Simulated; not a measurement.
# Vibrational spectrum of crystalline NaCl

NaCl (space group Fm3̄m, No. 225), with a = 5.464 Å. The plot shows phonons computed with LDA from force constants that density-functional perturbation theory gave on 4 × 4 × 4 wavevectors, at the computed lattice constants. The density of states beside it is slightly smoothed.

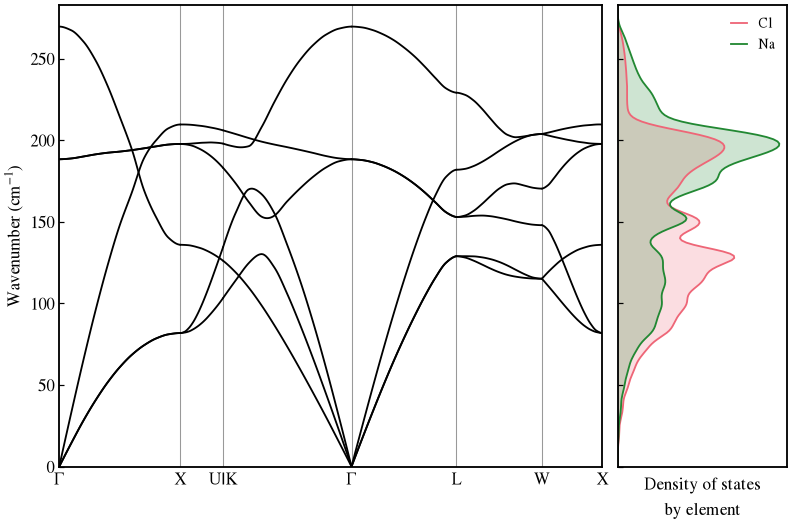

## Questions

1. Which of the acoustic branches coincide along a line from Γ?
2. What is the highest frequency on the path, in cm⁻¹ and in THz?
3. How many atoms does the primitive cell hold, judging by the number of branches?
4. What do the slopes of the acoustic branches at Γ tell?

## Answers

1. Along Γ–X, for example, the two lowest branches coincide: they are the transverse acoustic pair, which reaches 81.8 cm⁻¹ at X.
2. 270 cm⁻¹, which is 8.08 THz.
3. Two: there are 6 branches, three for each atom.
4. The slopes of the acoustic branches next to Γ give speeds of sound towards X of 2.4 km/s for the two transverse waves and 5.4 km/s for the longitudinal one.

The LO–TO splitting is included. It puts the highest mode at Γ, approached from X, at 270 cm⁻¹; without it all modes there would lie at 188 cm⁻¹ or below.

Measured cost: 66 s on 4 threads of Intel Xeon Platinum 8488C (Sapphire Rapids), shared host (DFPT phonons, LDA, NaCl, 2 atoms, k-mesh 8×8×8, cutoff 420 eV, q-mesh 4×4×4).
